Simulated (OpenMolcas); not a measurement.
**Cr⁴⁺: multiconfigurational calculation**

Cr⁴⁺, among 6 point charges of −1.2 e at 2.01 Å, octahedron (Oh), whose field is part of the energies. Computed at this level: state-averaged SS-CASPT2, IPEA shift 0.25, imaginary shift 0.1 hartree, closed shells 3s 3p correlated, active space 2 electrons in the shell 3d, basis ANO-RCC-VDZP, DKH2 scalar Hamiltonian, spin-orbit coupling by RASSI with atomic mean-field integrals (OpenMolcas).

The input:
```
&GATEWAY
Coord
1

Cr 0.0 0.0 0.0
Basis=ANO-RCC-VDZP
Group=XYZ
NoMove
AngMom=0.0 0.0 0.0
AMFI
XField
3 Angstrom 0
2.010000 0.000000 0.000000 -1.200000
0.000000 2.010000 0.000000 -1.200000
0.000000 0.000000 2.010000 -1.200000
&SEWARD
&RASSCF
FileOrb=start.orb
Symmetry=1
Spin=3
nActEl=2 0 0
Inactive=3 6
Ras2=5 0
CIRoot=10 10 1
SDav=10
CIMx=300
Iter=120 100
PrWF=0.3
OrbListing=Nothing
MaxOrb=0
>>> COPY $Project.JobIph JOB001
&RASSCF
FileOrb=start.orb
Symmetry=1
Spin=1
nActEl=2 0 0
Inactive=3 6
Ras2=5 0
CIRoot=15 15 1
SDav=15
CIMx=300
Iter=120 100
PrWF=0.3
OrbListing=Nothing
MaxOrb=0
>>> COPY $Project.JobIph JOB002
&RASSI
NrOfJobIphs=2 10 15
1 2 3 4 5 6 7 8 9 10
1 2 3 4 5 6 7 8 9 10 11 12 13 14 15
IphNames
JOB001
JOB002
EJob
SpinOrbit
DIPRint=1.0
SOCoupling=1000.0
Subsets=2
Property=9
'ANGMOM' 1 'ANGMOM' 2 'ANGMOM' 3 'MLTPL  1' 1 'MLTPL  1' 2 'MLTPL  1' 3
'AMFI' 1 'AMFI' 2 'AMFI' 3
SOProperty=3
'ANGMOM' 1 'ANGMOM' 2 'ANGMOM' 3
>>> COPY JOB001 $Project.JobIph
&CASPT2
Multistate=10 1 2 3 4 5 6 7 8 9 10
NoMult
Frozen=2 3
IPEA=0.25
Imaginary=0.1
MaxIter=60
WThr=0.0 0.3 0.05
PrWF=0.5
NoMix
>>> COPY JOB002 $Project.JobIph
&CASPT2
Multistate=15 1 2 3 4 5 6 7 8 9 10 11 12 13 14 15
NoMult
Frozen=2 3
IPEA=0.25
Imaginary=0.1
MaxIter=60
WThr=0.0 0.3 0.05
PrWF=0.5
NoMix
```

The file start.orb holds starting orbitals from an earlier step. A driver script formed the levels outside the program, from RASSI's spin-orbit matrix and the CASPT2 energies (for multi-state variants, the effective Hamiltonian), averaged over the components of each term or state. The log and the time are those of the CASPT2 step.

Hardware: 1 thread of Arm Neoverse V2, 24 GiB of memory available, shared host.

Command:
```bash
OMP_NUM_THREADS=1 MOLCAS_MEM=1689 MOLCAS_PROJECT=a pymolcas a.inp > a.log  # once for each step of the input, in one work folder
```

Log (extracts):
```
--- CASPT2 ---
Orbital specifications:
      -----------------------

      Symmetry species                           1   2
                                                ag  au
      Frozen orbitals                            2   3
      Inactive orbitals                          1   3
      Active orbitals                            5   0
      Secondary orbitals                         7  13
      Deleted orbitals                           0   0
      Number of basis functions                 15  19
Type of calculation                        SS-CASPT2
      Fock operator                              state-specific
      IPEA shift                                 0.25
      Real shift                                 0.00
      Imaginary shift                            0.10
      The input orbitals will be transformed to quasi-canonical
Reference energy:       -1053.5865628177
      E2 (Non-variational):      -0.2284822031
      Shift correction:          -0.0000630565
      E2 (Variational):          -0.2285452597
      Total energy:           -1053.8151080773
      Residual norm:              0.0000001344
      Reference weight:           0.96476
      Contributions to the CASPT2 correlation energy
      Active & Virtual Only:         -0.0033420423
      One Inactive Excited:          -0.0772986220
      Two Inactive Excited:          -0.1478415388
Reference energy:       -1053.5865628177
      E2 (Non-variational):      -0.2275367497
      Shift correction:          -0.0000619817
      E2 (Variational):          -0.2275987314
      Total energy:           -1053.8141615491
      Residual norm:              0.0000001008
      Reference weight:           0.96509
      Contributions to the CASPT2 correlation energy
      Active & Virtual Only:         -0.0032721304
      One Inactive Excited:          -0.0767883719
      Two Inactive Excited:          -0.1474762474
::    CASPT2 Root  1     Total energy:  -1053.81510808
::    CASPT2 Root  2     Total energy:  -1053.81416155
::    CASPT2 Root  3     Total energy:  -1053.81387812
::    CASPT2 Root  4     Total energy:  -1053.80682579
::    CASPT2 Root  5     Total energy:  -1053.80645397
::    CASPT2 Root  6     Total energy:  -1053.80704052
::    CASPT2 Root  7     Total energy:  -1053.79646019
::    CASPT2 Root  8     Total energy:  -1053.73601095
::    CASPT2 Root  9     Total energy:  -1053.73605094
::    CASPT2 Root 10     Total energy:  -1053.73590809
--- CASPT2 ---
Orbital specifications:
      -----------------------

      Symmetry species                           1   2
                                                ag  au
      Frozen orbitals                            2   3
      Inactive orbitals                          1   3
      Active orbitals                            5   0
      Secondary orbitals                         7  13
      Deleted orbitals                           0   0
      Number of basis functions                 15  19
Type of calculation                        SS-CASPT2
      Fock operator                              state-specific
      IPEA shift                                 0.25
      Real shift                                 0.00
      Imaginary shift                            0.10
      The input orbitals will be transformed to quasi-canonical
Reference energy:       -1053.5110988873
      E2 (Non-variational):      -0.2420727476
      Shift correction:          -0.0000743965
      E2 (Variational):          -0.2421471441
      Total energy:           -1053.7532460314
      Residual norm:              0.0000001490
      Reference weight:           0.96124
      Contributions to the CASPT2 correlation energy
      Active & Virtual Only:         -0.0082407139
      One Inactive Excited:          -0.0776846072
      Two Inactive Excited:          -0.1561474266
Reference energy:       -1053.5110988873
      E2 (Non-variational):      -0.2418047903
      Shift correction:          -0.0000740948
      E2 (Variational):          -0.2418788851
      Total energy:           -1053.7529777724
      Residual norm:              0.0000001296
      Reference weight:           0.96133
      Contributions to the CASPT2 correlation energy
      Active & Virtual Only:         -0.0081988846
      One Inactive Excited:          -0.0775346691
      Two Inactive Excited:          -0.1560712367
::    CASPT2 Root  1     Total energy:  -1053.75324603
::    CASPT2 Root  2     Total energy:  -1053.75297777
::    CASPT2 Root  3     Total energy:  -1053.75325507
::    CASPT2 Root  4     Total energy:  -1053.74919220
::    CASPT2 Root  5     Total energy:  -1053.74919250
::    CASPT2 Root  6     Total energy:  -1053.71013954
::    CASPT2 Root  7     Total energy:  -1053.71020447
::    CASPT2 Root  8     Total energy:  -1053.71014308
::    CASPT2 Root  9     Total energy:  -1053.70321150
::    CASPT2 Root 10     Total energy:  -1053.70290608
::    CASPT2 Root 11     Total energy:  -1053.70148676
::    CASPT2 Root 12     Total energy:  -1053.70370003
::    CASPT2 Root 13     Total energy:  -1053.70379756
::    CASPT2 Root 14     Total energy:  -1053.70420276
::    CASPT2 Root 15     Total energy:  -1053.56731190
```

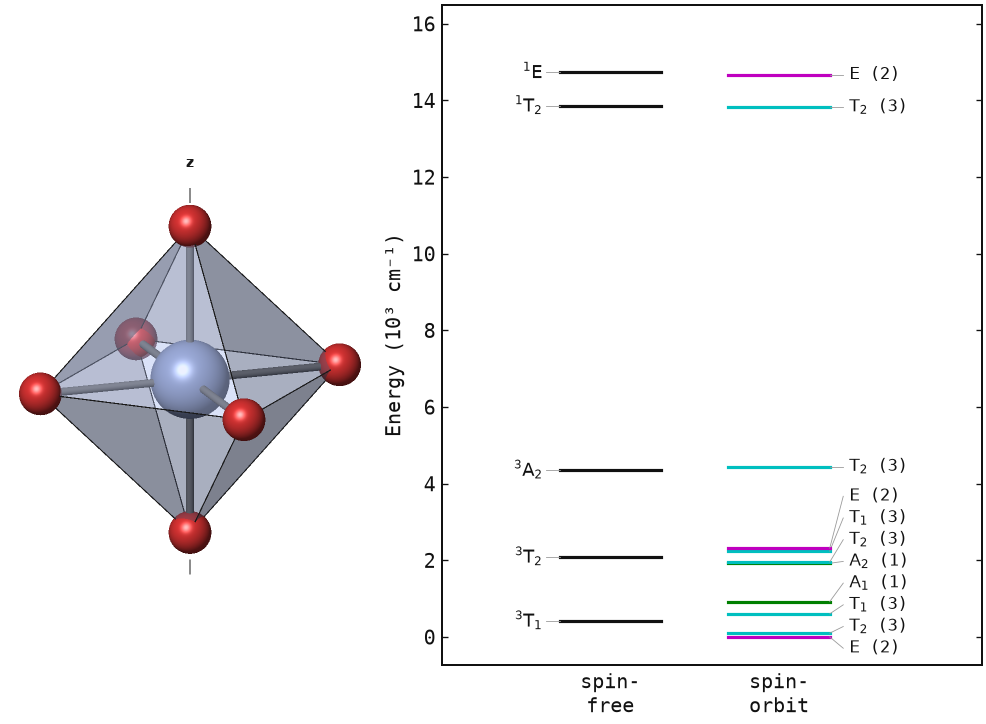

Figure 1. Cr⁴⁺ (3d²) among 6 point charges of −1.2 e at 2.01 Å, arranged as: octahedron (Oh), with its levels. Labels give the representation in O, Td, D4 or D3 as the site allows (double group for half-integer spin) where it could be assigned and, in brackets, the degeneracy; spin-free states, where drawn, share the zero of the spin-orbit levels. The ground level is E, doubly degenerate, 100 % from states of spin multiplicity 3. Its principal g values are all close to zero. The next level lies at 98 cm⁻¹ (T₂). The lowest spin-free state is ³T₁, from the free-ion F term; of the same spin there follow at 1,670 cm⁻¹ (³T₂) and 3,930 cm⁻¹ (³A₂) above it.

Key numbers:

- outcome: converged; degenerate states are split by up to 379 cm⁻¹
- energy of the lowest spin-free term: −1053.81438 hartree
- energy of the lowest spin-orbit level: −1053.81629 hartree
- CASPT2 correlation energy: −0.2278 hartree
- largest spread among components of a term: 378.5 cm⁻¹
- lowest reference weight: 0.956
- wall time: 1.4 s

Remarks:

The components of ¹T1, which symmetry makes degenerate, are split by 379 cm⁻¹ in CASPT2, and those of 3 more by over 50 cm⁻¹. This is an artefact; the levels of such states rest on averages and are uncertain by about as much. Caveats: point charges lack covalency, field too small at true ligand charges.
